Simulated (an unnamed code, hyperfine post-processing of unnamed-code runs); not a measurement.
# K2CuF4: paramagnetic NMR shifts, part 2 of 2

How far does Cu shift the 19F and 39K resonances of K2CuF4 at 320 K?

DFT, PBEsol+U, plane-wave PAW, default files, collinear spin, scalar-relativistic.

So far: Starting point; Saturated spin state.

### 3. One ion reversed at a time

Above the ordering point the moments are not free: their couplings set the Weiss constant, which scales every shift. Reversing one ion measures these couplings, and shows at once how much of each shift that ion sends.

File input.yaml:

```yaml
crystal:
  lattice:
    - [6.367, -2.95215, 0.0]
    - [6.367, 2.95215, 0.0]
    - [0.0, 0.0, 5.9043]
  atoms:
    - { symbol: Cu, position: [0.5, 0.5, 0.5], spin: -0.8 }
    - { symbol: Cu, position: [0.0, 0.0, 0.0], spin: 0.8 }
    - { symbol: K, position: [0.1406710526, 0.1406710526, 0.5] }
    - { symbol: K, position: [0.3593289474, 0.3593289474, 0.0] }
    - { symbol: K, position: [0.8593289474, 0.8593289474, 0.5] }
    - { symbol: K, position: [0.6406710526, 0.6406710526, 0.0] }
    - { symbol: F, position: [0.3472024511, 0.3472024511, 0.5] }
    - { symbol: F, position: [0.1527975489, 0.1527975489, 0.0] }
    - { symbol: F, position: [0.6527975489, 0.6527975489, 0.5] }
    - { symbol: F, position: [0.8472024511, 0.8472024511, 0.0] }
    - { symbol: F, position: [0.7288904333, 0.2711095667, 0.2711099216] }
    - { symbol: F, position: [0.2711095667, 0.7288904333, 0.7288900784] }
    - { symbol: F, position: [0.2288904333, 0.7711095667, 0.2288900784] }
    - { symbol: F, position: [0.7711095667, 0.2288904333, 0.7711099216] }
magnetization:
  spin_polarized: true
kpoints:
  mp_grid: { grid: [5, 5, 4] }
scf:
  lower_state_search: "off"
  occupations: { method: fermi_dirac, width: 0.02 }
hamiltonian:
  xc: pbesol
  hubbard: [{ species: Cu, l: d, u_eff: 6 }]
output:
  efg:
    contact_densities: true
    quadrupole_moments_barn: { Cu: -0.22, K: 0.0603 }
  forces: false
```

Launch:

```console
> dft run input.yaml --threads 4 --pin off --max-ram 8192MiB --backend cpu --events-out ev --progress --plain --runs-dir out
```

What it wrote:

```text
[a pick of lines, long numbers rounded; other set-up, energy and force rows are left out]
[...]
atom   1  Cu V_zz =   -22.082564   η = 0.0332   by run symmetry: allowed   C_q = +117.4699 MHz
[...]
atom   2  Cu V_zz =   -22.082542   η = 0.0332   by run symmetry: allowed   C_q = +117.4698 MHz
[...]
atom   3  K  V_zz =    -0.605320   η = 0.0093   by run symmetry: allowed   C_q = -0.8826 MHz
[...]
atom   4  K  V_zz =    -0.605319   η = 0.0093   by run symmetry: allowed   C_q = -0.8826 MHz
[...]
atom   5  K  V_zz =    -0.605320   η = 0.0093   by run symmetry: allowed   C_q = -0.8826 MHz
[...]
atom   6  K  V_zz =    -0.605319   η = 0.0093   by run symmetry: allowed   C_q = -0.8826 MHz
[...]
atom   7  F  V_zz =    +8.230268   η = 0.0943   by run symmetry: allowed
[...]
atom   8  F  V_zz =    +8.230288   η = 0.0943   by run symmetry: allowed
[...]
atom   9  F  V_zz =    +8.230268   η = 0.0943   by run symmetry: allowed
[...]
atom  10  F  V_zz =    +8.230288   η = 0.0943   by run symmetry: allowed
[...]
atom  11  F  V_zz =   +10.023737   η = 0.1441   by run symmetry: allowed
[...]
atom  12  F  V_zz =   +10.023737   η = 0.1441   by run symmetry: allowed
[...]
atom  13  F  V_zz =   +10.023755   η = 0.1441   by run symmetry: allowed
[...]
atom  14  F  V_zz =   +10.023755   η = 0.1441   by run symmetry: allowed
[...]
Occupation matrices written to <dir>
```

It took 36 s on 4 threads of Arm Neoverse V2, shared host; peak memory 1.5 GiB.

The parallel state has -25653.0388 eV at zero smearing. Each flip reverses one ion with all its periodic images. It gives an energy and, by half the change of the contact field, the share of that set of ions in each shift at 320 K (ppm; atoms of one site can get unlike shares):

| atom reversed | energy (eV) | change (meV) | F(1) | F(2) | K |
| --- | --- | --- | --- | --- | --- |
| Cu1 | -25653.0295 | 9.2 | 106 / 4410 | -337 / 4550 | -89 / 326 |

In mean-field theory Θ = ΔE (S + 1) / (6 S k_B): Θ = 54 K. Couplings between an ion and its own images are missing, but in this cell they lie beyond the nearest magnetic neighbours. Θ = 0 is used for the shifts.

### 4. Cost against result

Spin transfer to the ligands hangs on how far the functional delocalises the open shell, so other levels show how much the fields depend on it.

Contact fields (T) with all moments parallel; times on 4 threads of Arm Neoverse V2, shared host. B3LYP ran on a 3×3×3 mesh, against 5×5×4 for the first row. Each level takes the cutoff that its files ask for.

| level | moment (μB) | time | F(1) | F(2) | K |
| --- | --- | --- | --- | --- | --- |
| PBEsol +U Cu 6 eV | 2.00 | 29 s | 2.15 | 2.01 | 0.113 |
| r2SCAN +U Cu 1 eV | 2.00 | 44 s | 2.75 | 2.15 | 0.0851 |
| PBEsol +U Cu 4 eV | 2.00 | 29 s | 2.27 | 1.94 | 0.118 |
| B3LYP | 2.00 | 76 s | 2.62 | 2.32 | 0.0785 |

### 5. Scaling to the paramagnet

The shift is δ = B · g μB (S + 1) / (3 k_B (T − Θ)) with g = 2; at 320 K and Θ = 0 K one tesla gives 2099 ppm. The anisotropy is a sum over point dipoles on the Cu ions, scaled alike; on atoms bound to Cu, spin in their own p shell adds an anisotropy that this leaves out.

| site | nucleus | δ_iso (ppm) | with the calculated Θ | reduced anisotropy (ppm) | asymmetry |
| --- | --- | --- | --- | --- | --- |
| F(1) | 19F | 4520 | 5430 | 523 | 0.00 |
| F(2) | 19F | 4220 | 5060 | 872 | 0.14 |
| K | 39K | 237 | 284 | -2.9 | 0.00 |

The reduced anisotropy is δ_zz − δ_iso, with zz the principal value farthest from δ_iso. The Weiss constant adds its own doubt: exchange couplings from semilocal functionals with a U can miss even their sign, and a Θ lower by 100 K would lower every shift by 24 %.

19F MAS at 4.7 T (188.4 MHz), 40 kHz, 320 K; contact and dipolar shift alone, no orbital or quadrupolar part; lines under 1.5 % of the strongest are left out. Lines of the NMR spectrum (strongest = 100):

| position (ppm) | label | intensity |
| --- | --- | --- |
| 3578.7 | F(2) -3 | 6.4 |
| 3791.1 | F(2) -2 | 39 |
| 4003.5 | F(2) -1 | 79 |
| 4093.8 | F(1) -2 | 8.4 |
| 4215.8 | F(2) centre | 37 |
| 4306.2 | F(1) -1 | 72 |
| 4428.2 | F(2) +1 | 15 |
| 4518.5 | F(1) centre | 100 |
| 4640.5 | F(2) +2 | 38 |
| 4730.9 | F(1) +1 | 32 |
| 4852.9 | F(2) +3 | 16 |
| 4943.2 | F(1) +2 | 23 |
| 5065.2 | F(2) +4 | 7.5 |
| 5155.6 | F(1) +3 | 3.9 |
| 5277.6 | F(2) +5 | 1.9 |

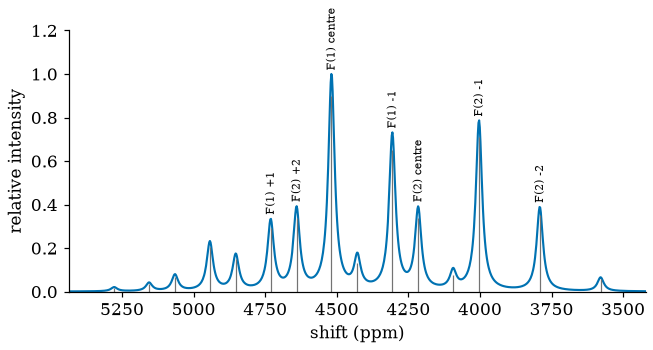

The NMR spectrum, broadened with Lorentzians of width 27 ppm; bars mark the lines.

### 6. Summary of results

| Property | Result |
| --- | --- |
| spin of Cu | 0.50 |
| Weiss constant, mean field (rough, not used) | 54 K |
| 19F contact shift at 320 K, Θ = 0 K | 4520, 4220 ppm |
| 39K contact shift at 320 K, Θ = 0 K | 237 ppm |

In words: At 320 K the Cu moments shift 19F on F(1) by 4520 ppm, 19F on F(2) by 4220 ppm and 39K on K by 237 ppm, scaled with a pure Curie law. No measured Weiss constant is at hand, and the one from single flips is too rough to scale with, so the shifts are given for a pure Curie law; each 30 K of Θ would move them by about 9 %. The calculated Θ of 54 K would multiply them by 1.20. Over the levels shown that keep the moment, the field at F(1) runs from 2.15 T (PBEsol +U Cu 6 eV) to 2.75 T (r2SCAN +U Cu 1 eV). 2 further runs of this session (trial settings, or flips that did not finish) are not shown. All this holds only well above the ordering temperature and the strongest exchange, neither of which is computed. The orbital (chemical) shift and the pseudocontact shift from g anisotropy are not included. g = 2 is used; Cu²⁺ has g near 2.2, which would raise the shifts by about a tenth. For anions bound to the magnetic ion the point-dipole anisotropy lacks the spin in their own p orbitals, and their lines are broad and relax fast. On F(1) and F(2) total and valence fields differ by over a quarter of the total (by up to 0.45 times the total); that core part hangs on the functional and on the program's treatment of the cores, and where it exceeds the total neither size nor sign of the shift is settled. The dipole sum is for a spherical crystallite; bulk susceptibility, which broadens real lines, and quadrupolar couplings are left out.

[Logs are printed without paths, hosts, clocks, repeated set-up lines and the standing remarks that a program may print on its own settings, such as how far it seeks lower states.]

[Hosts, paths, dates, database ids (printed as entryN), source tags and the programs' standing remarks are cut or masked in the printed files.]
